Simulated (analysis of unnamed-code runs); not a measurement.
# Potential alignment for V_F in NaF, charge −1

An F vacancy in NaF (Fm3̄m), in a supercell of 54 atoms by PBEsol in GPAW. The plot shows how the electrostatic potential at each atom differs from that in the perfect host once the defect carries the charge −1, beside the potential of a point charge in the host's dielectric, repeated with the cell.

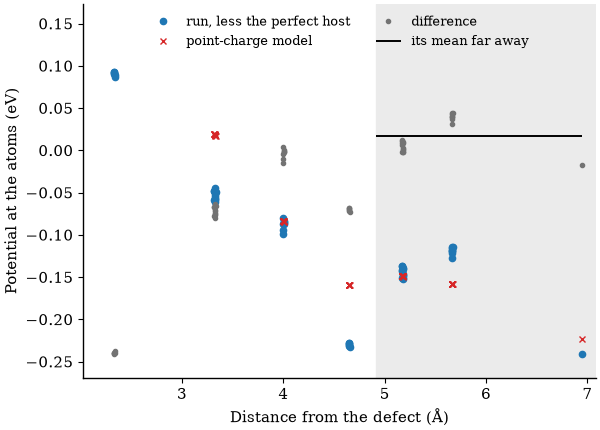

Near the defect the model needn't fit, since the charge is spread out and the atoms there have moved; far away the two should differ by a constant alone. The shaded range begins at 4.9 Å, the radius of the largest sphere that fits into the cell around the defect. Over the 21 atoms there the difference averages 0.017 eV, with a spread of 0.019 eV. The correction to the formation energy is the model's energy plus the charge times that shift: 0.470 + (−1) × (0.017) = 0.453 eV. The marks of six atoms near the defect lie partly outside the plot.

Unless a measurement is named, the values are calculated.

Wall times in the study that this comes from, which may hold more runs than are used here, all on 4 MPI ranks of Arm Neoverse V2, shared host:

| program | run | level | formula | atoms | charge | cutoff | wall time |
| --- | --- | --- | --- | --- | --- | --- | --- |
| Quantum ESPRESSO's pw.x and pp.x | relaxation of atoms and post-processing | PBEsol | Na27F26 | 53 | -1 | 544.2 eV | 7.2 min |
| Quantum ESPRESSO's pw.x and pp.x | relaxation of atoms and post-processing | PBEsol | Na27F26 | 53 | +1 | 544.2 eV | 8.6 min |
| Quantum ESPRESSO's pw.x and pp.x | relaxation of atoms and post-processing | PBEsol, spin-polarised | Na27F26 | 53 | 0 | 544.2 eV | 13 min |
